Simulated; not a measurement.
# Structure of LiBr

LiBr in the cubic space group Fm3̄m, with a = 5.413 Å. Cell and atoms were relaxed with PBEsol.

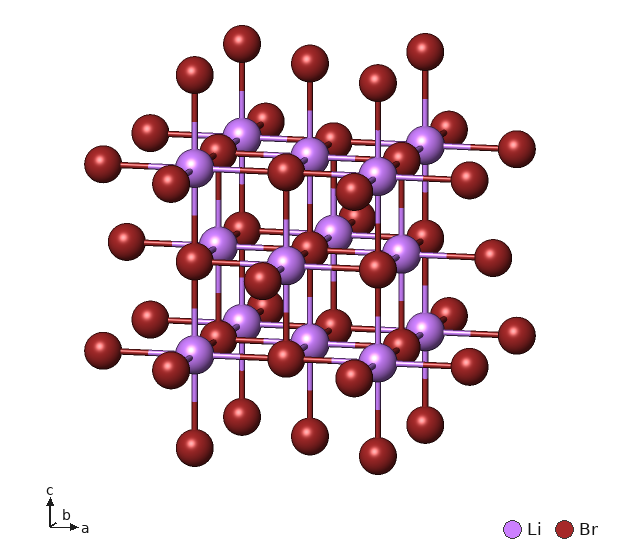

Atoms beyond the cell are drawn where they complete the neighbours of those inside.

**How many Br atoms surround each Li, and how are they arranged?** Six Br, at the corners of a regular octahedron, 2.71 Å away.

**And seen from Br: to which atoms is it bound?** To six Li.

**Which formula do these two numbers give?** Each Li has 6 bonds to Br and each Br has 6 to Li, so there is 6/6 = 1 Br for each Li: LiBr.

Measured cost: 0.72 s on 4 threads of Arm Neoverse V2, shared host (cell relaxation, PBEsol, LiBr, 2 atoms, k-mesh 6×6×6, cutoff 420 eV).
